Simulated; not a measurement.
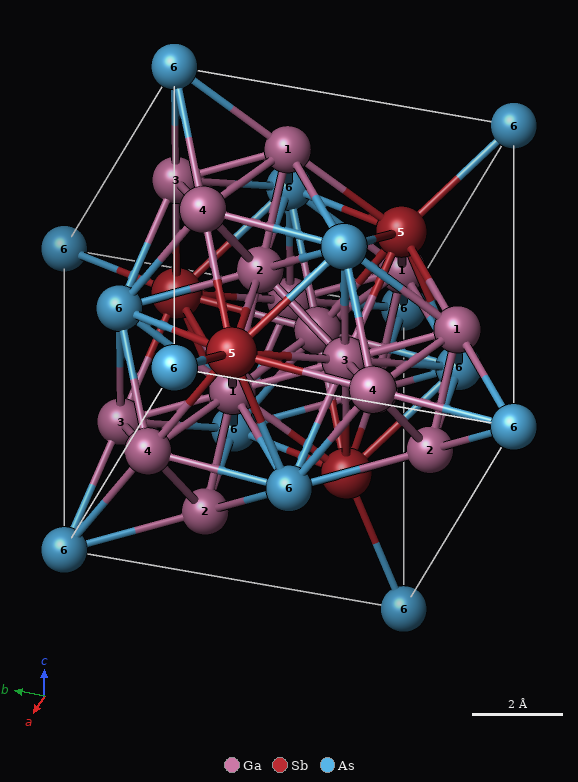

**Figure 1.** The structure as given in the input (ball-and-stick view of the cell 4 times as large as that of the calculation, set on its symmetry axes, seen at an oblique angle; atoms are numbered from 1 in the order of the input). Near neighbours in the crystal (not all of them lie inside the picture): Ga has 3 As at 3.30 Å, 6 Ga at 2.80 to 2.82 Å and 3 Sb at 3.30 Å; Sb has 4 As at 3.45 Å and 12 Ga at 3.30 Å; As has 12 Ga at 3.30 Å and 4 Sb at 3.45 Å.

Single-point calculation, with input and output: Ga₄SbAs

Ga₄SbAs (F-43m, 6 atoms in the cell), computed with DFT, PBE, plane waves, PAW, no spin polarisation.

The structure was made by a generator, so it may or may not be a known phase. Figures and captions count atoms from 1; the log counts them from 0 in places.

### The input
```yaml
crystal:
  lattice:
    - [0.0, 3.9801820285, 3.9801820285]
    - [3.9801820285, 0.0, 3.9801820285]
    - [3.9801820285, 3.9801820285, 0.0]
  atoms:
    - { symbol: Ga, position: [0.1237297388, 0.6254234204, 0.6254234204] }
    - { symbol: Ga, position: [0.6254234204, 0.1237297388, 0.6254234204] }
    - { symbol: Ga, position: [0.6254234204, 0.6254234204, 0.1237297388] }
    - { symbol: Ga, position: [0.6254234204, 0.6254234204, 0.6254234204] }
    - { symbol: Sb, position: [0.25, 0.25, 0.25] }
    - { symbol: As, position: [0.0, 0.0, 0.0] }
basis:
  ecutwfc: 420
kpoints:
  mp_grid: { grid: [4, 4, 4] }
hamiltonian:
  xc: pbe
scf:
  occupations: { method: gaussian, width: 0.1 }
  mixing: { algorithm: anderson, beta: 0.7 }
output:
  forces: true
  eigenvalues: true
  stress: true
```

Machine: 1 thread of AMD EPYC (Zen 5), 192 GiB of memory available, shared host.

Launched with:
```bash
dft run input.yaml --threads 1 --pin off --max-ram 2560MiB --backend cpu --events-out ev --progress --plain --runs-dir out
```

### What the program printed
```
Engine: dft, x86_64-unknown-linux-gnu
Pseudopotentials: kind: paw
Pseudopotential: Ga, paw, valence charge 13, recommended cutoff 420 eV (normal), Ga.paw
Pseudopotential: Sb, paw, valence charge 15, recommended cutoff 420 eV (normal), Sb.paw
Pseudopotential: As, paw, valence charge 15, recommended cutoff 420 eV (normal), As.paw
Functional definition: PBE
  parameter kappa = 0.804
  parameter beta = 0.06672455060314922
  exchange = pbe_x(kappa = kappa, mu = beta*pi^2/3)
  correlation = pbe_c(beta = beta)
Crystal: 6 atoms, lattice volume = 126.107 Å³
Basis set: ecut = 420 eV, 2445 PW (Γ), exchange–correlation on 80×80×80 points (8 copies of the dense FFT grid, shifted against one another)
Bands: 50, of which v1, the nominal top of the filled ones, is band 41 counted from 1 (40 counted from 0)
Symmetry: 24 space group operations
Space group: F-43m (ITA 216), of the structure as read, at distance tolerance 5.0e-5 Å
k-points: 8 of 64 (time reversal used)
Non-local potential: Ga, projectors of the file, l = 0: 2, l = 1: 2, l = 2: 3, l = 3: 1
Non-local potential: Sb, projectors of the file, l = 0: 2, l = 1: 2, l = 2: 2, l = 3: 2
Non-local potential: As, projectors of the file, l = 0: 2, l = 1: 2, l = 2: 3, l = 3: 1
PAW form: soft (Blöchl's): semilocal exchange-correlation on the pseudo side does not see the compensation charge
PAW one-centre angular grid: Ga, 590 points (default); XC on 64 Gauss nodes
PAW one-centre angular grid: Sb, 590 points (default); XC on 64 Gauss nodes
PAW one-centre angular grid: As, 590 points (default); XC on 64 Gauss nodes
Initial density: superposition of atomic densities (neutral atoms: chi_scale 0, normalization atom), corrected by the library's trained network
Initial wavefunctions: pseudopotential atomic-orbital guess
Functional: x = pbe(κ = 0.804, μ = 0.2195149727645171), c = pbe(β = 0.06672455060314922)
SCF iter   1: F=—  HF=-26471.336339 eV  |F-HF|=—  |Δ(HF+E_count)|=         —  Δρ=2.19e-3  dr2=1.39e-2  ethr=1.77e-3  ⟨swp⟩=7.8  Hψ=1533  notcnv=0  defer=1
preconditioner: auto → Kerker (q_TF=auto, 2.539 Å⁻¹)  [metal: Δε(μ)=0.089 eV  Ē_g=14.189 eV  σ=0.100 eV  W_gap=0.42  n_scr=26 (ndim 8)  ℏωp=26.0 eV  f_vac=0.000  D(μ)=4.67/eV (n_scr^D=26)]
SCF iter   2: F=—  HF=-26471.331464 eV  |F-HF|=—  |Δ(HF+E_count)|=   4.87e-3  Δρ=5.86e-4  dr2=7.26e-4  ethr=1.70e-5  ⟨swp⟩=2.4  Hψ=768  notcnv=0  defer=1  κ⁻¹=1.0e0(r=1)
SCF iter   3: F=—  HF=-26471.331289 eV  |F-HF|=—  |Δ(HF+E_count)|=   1.75e-4  Δρ=3.94e-4  dr2=2.38e-4  ethr=8.85e-7  ⟨swp⟩=2.0  Hψ=714  notcnv=0  defer=1  κ⁻¹=2.3e-2(r=2)
SCF iter   4: F=—  HF=-26471.331240 eV  |F-HF|=—  |Δ(HF+E_count)|=   4.95e-5  Δρ=2.35e-4  dr2=5.69e-5  ethr=2.90e-7  ⟨swp⟩=2.0  Hψ=717  notcnv=0  defer=1  κ⁻¹=5.1e-3(r=3)
SCF iter   5: F=—  HF=-26471.331180 eV  |F-HF|=—  |Δ(HF+E_count)|=   5.96e-5  Δρ=5.15e-5  dr2=4.90e-6  ethr=6.94e-8  ⟨swp⟩=2.0  Hψ=706  notcnv=0  defer=1  κ⁻¹=3.7e-4(r=4)
SCF iter   6: F=—  HF=-26471.331180 eV  |F-HF|=—  |Δ(HF+E_count)|=   1.66e-7  Δρ=2.31e-5  dr2=1.32e-6  ethr=5.98e-9  ⟨swp⟩=2.0  Hψ=717  notcnv=0  defer=1  κ⁻¹=5.1e-5(r=5)
SCF iter   7: F=—  HF=-26471.331179 eV  |F-HF|=—  |Δ(HF+E_count)|=   6.01e-7  Δρ=9.39e-6  dr2=1.39e-7  ethr=1.61e-9  ⟨swp⟩=2.0  Hψ=715  notcnv=0  defer=1  κ⁻¹=1.0e-5(r=6)
SCF iter   8: F=-26471.331179 eV  HF=-26471.331179 eV  |F-HF|=1.01e-8  |Δ(HF+E_count)|=   3.05e-8  Δρ=3.21e-6  dr2=9.57e-9  ethr=1.22e-10  ⟨swp⟩=8.8  Hψ=1718  notcnv=0
SCF 1 converged in 8 iterations: F = -26471.331179 eV  dr2 = 9.57e-9
  greatest PAW one-centre occupation: 0.999 electrons in one spin orbital (limit 2), on the As atom at site 5 (counted from 0), in its partial waves of l = 2
SCF converged after 8 iterations
Stability not checked: this state was not tested for a lower state beside it, because the mixer in use, unlike msr1, does not test its closes by its own steps (another_mixer; see scf.mixing.algorithm and scf.lower_state_search)
Free energy (F): -26471.331179 eV
Harris-Foulkes:  -26471.331179 eV  (|F-HF|=1.01e-8)
Internal energy: -26471.306573 eV  (E = F + TS)
E sigma→0 (E₀):  -26471.318876 eV
Entropy (-TS):   -0.024606 eV (-4.101 meV/atom)
Fermi energy:    10.057625 eV
--- Per-component energies (eV) ---
  E_band       = -532.527205
  E_kinetic    = 764.792498
  E_local      = -10317.469187  (includes V_loc(G=0)·N_el)
  E_nonlocal   = 1378.359584
  E_hartree    = 4963.768077
  E_xc         = -494.426461
  E_vxc        = -406.713856  (∫ρ·V_xc dr)
  E_paw        = -14349.128544  (= ΣΔE_a)
  E_vpaw       = -1879.024541  (= ΣTr[D̂ρ^β])
  E_aug_tail   = -0.000442  (compensation charges beyond the density's cutoff)
  E_ewald      = -8417.202097
  E_smearing   = -0.024606  (= −TS)
  E_closure    = 0.000000  (closes the sum)
  Σ components = -26471.331179   (vs F -26471.331179, Δ=0.00e0)
--- Forces (eV/Å), atoms counted from 1 ---
  atom   1  Ga     0.02572894    -0.02572894    -0.02572894
  atom   2  Ga    -0.02572894     0.02572894    -0.02572894
  atom   3  Ga    -0.02572894    -0.02572894     0.02572894
  atom   4  Ga     0.02572894     0.02572894     0.02572894
  atom   5  Sb    -0.00000000     0.00000000     0.00000000
  atom   6  As     0.00000000     0.00000000     0.00000000
  max |Σ_I F_I| component: 7.29e-17 eV/Å
--- Stress (GPa, compression-positive) ---
       -0.291993      -0.000000      -0.000000
       -0.000000      -0.291993       0.000000
       -0.000000       0.000000      -0.291993
  P = ⅓ Tr σ = -0.2920 GPa (-2.920 kbar)
--- Band table (eV; the first three rows and the last of 8) ---
  k-point 0: bands = ["-25.7669", "-25.7669", "-25.7667", "-25.7667", "-25.7667", "-19.3106", "-19.3106", "-19.3081", "-19.3081", "-19.3081", "-5.1898", "-5.0587", "-5.0587", "-5.0587", "-5.0418", "-5.0418", "-4.9339", "-4.9339", "-4.9339", "-4.8044", "-4.8044", "-4.8044", "-4.7872", "-4.7872", "-4.7363", "-4.7363", "-4.7363", "-4.6395", "-4.6395", "-4.6395", "-2.1303", "1.3881", "3.2088", "6.3540", "6.3540", "6.3540", "6.3837", "6.6584", "6.6584", "6.6584", "8.2394", "8.2394", "8.2394", "9.7586", "9.7586", "14.1967", "14.1967", "14.1967", "18.1508", "18.1508"]
  k-point 1: bands = ["-25.7669", "-25.7669", "-25.7667", "-25.7667", "-25.7667", "-19.3106", "-19.3106", "-19.3081", "-19.3081", "-19.3081", "-5.1481", "-5.0446", "-5.0435", "-5.0435", "-4.9996", "-4.9996", "-4.9352", "-4.9158", "-4.9158", "-4.8207", "-4.8207", "-4.8048", "-4.7941", "-4.7941", "-4.7880", "-4.7412", "-4.7412", "-4.6908", "-4.6908", "-4.6396", "-1.7493", "0.9952", "2.4410", "4.5706", "5.7434", "5.7434", "6.6791", "6.9272", "6.9272", "8.1548", "8.1548", "9.7888", "10.1568", "11.7544", "11.7544", "11.9349", "13.3738", "13.3738", "16.3544", "16.3544"]
  k-point 2: bands = ["-25.7669", "-25.7669", "-25.7667", "-25.7667", "-25.7667", "-19.3106", "-19.3106", "-19.3081", "-19.3080", "-19.3080", "-5.1102", "-5.0371", "-5.0371", "-4.9952", "-4.9356", "-4.9084", "-4.9084", "-4.8762", "-4.8762", "-4.8727", "-4.8606", "-4.8606", "-4.8197", "-4.8197", "-4.8052", "-4.7799", "-4.7799", "-4.7277", "-4.7277", "-4.6396", "-1.0135", "0.0747", "1.9208", "4.0478", "5.7441", "5.7441", "6.0850", "6.0850", "8.1235", "9.2675", "9.9984", "9.9984", "11.1959", "11.1959", "11.9781", "14.2356", "14.2356", "14.2530", "14.6898", "15.5263"]
  k-point 7: bands = ["-25.7669", "-25.7669", "-25.7667", "-25.7667", "-25.7667", "-19.3107", "-19.3106", "-19.3081", "-19.3081", "-19.3079", "-5.0127", "-5.0124", "-5.0043", "-4.9981", "-4.9272", "-4.9244", "-4.9154", "-4.9097", "-4.8738", "-4.8733", "-4.8476", "-4.8461", "-4.8390", "-4.8323", "-4.8047", "-4.8046", "-4.7469", "-4.7465", "-4.7324", "-4.7319", "-0.5180", "0.3307", "1.6918", "1.7208", "5.2966", "5.7835", "6.8646", "6.9335", "10.0682", "10.2906", "10.5760", "11.0974", "11.1492", "11.3580", "11.6803", "11.8312", "14.0114", "14.5764", "14.9035", "15.2763"]
```

### Summary

| quantity | value |
| --- | --- |
| outcome | converged |
| space group (tolerance 0.01 Å) | F-43m (216) |
| electrons treated | 82 |
| free energy | −26471.3312 eV |
| Fermi energy | 10.058 eV |
| gap on the k-point mesh | none (metallic) |
| pressure | −0.29 GPa |
| largest force (length of the vector) | 0.045 eV/Å |
| wall time | 2.3 s |
| peak memory | 0.4 GiB |

Settings chosen away from the usual ones: scf.mixing.algorithm set to anderson; scf.mixing.beta set to 0.7; kpoints.mp_grid.grid set to [4, 4, 4] (from [8, 8, 8]). These settings are looser than, or depart from, a standard set-up, so the numbers are not reference values for this system.
